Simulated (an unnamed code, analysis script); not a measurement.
# EuCd₂P₂: which way do the moments want to turn?

EuCd₂P₂, trigonal, space group P3̄m1 (No. 164), a = 4.340 Å and c = 7.133 Å. In a spin spiral the moment turns by a fixed angle from cell to cell, set by the wavevector q: Γ is the ferromagnet. The energies were computed in the unnamed code with PBEsol+U (U = 6 eV on Eu f), for flat spirals of the Eu moments (6.88 μB at Γ), without spin–orbit coupling.

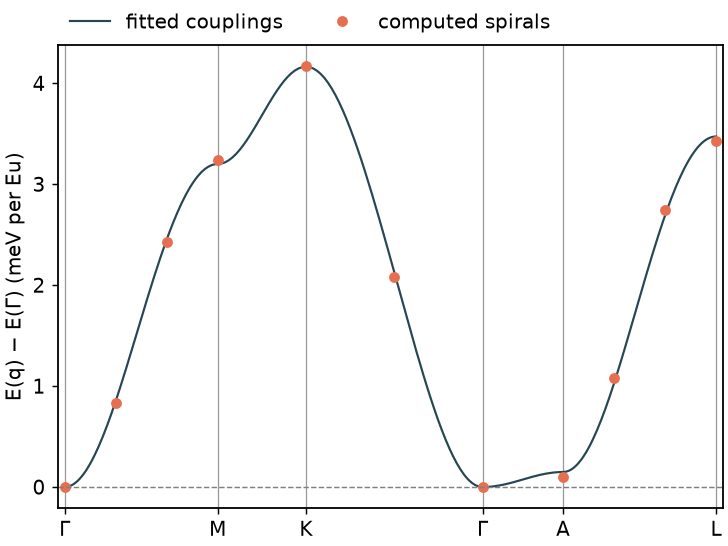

No spiral on this path lies below the ferromagnet at Γ, so parallel moments are stable against slow turns of this kind. The line is a Heisenberg model with five shells of couplings, fitted to all spirals that were run; it misses the points shown by 0.05 meV at most. Its strongest coupling is 0.44 meV, between Eu atoms 4.34 Å apart (each pair counted twice in the energy, positive for parallel). The real crystal has ferromagnetic layers that alternate in direction below about 11 K (arXiv:2203.12739); in the state computed here all layers are parallel. The cell is a computed one from the Materials Project, not a measured one.

Wall times in the study that this comes from, which may hold more runs than are used here (unnamed code, SCF, from a saved state, PBEsol+U, spin spiral, EuCd2P2, 5 atoms, k-mesh 12×12×4, cutoff 420 eV): 10 runs, 9.7 to 16 min each, on 4 threads of Arm Neoverse N1, shared host.

Each time is that of one step. Some steps read the files of earlier runs, which need not all be listed here.
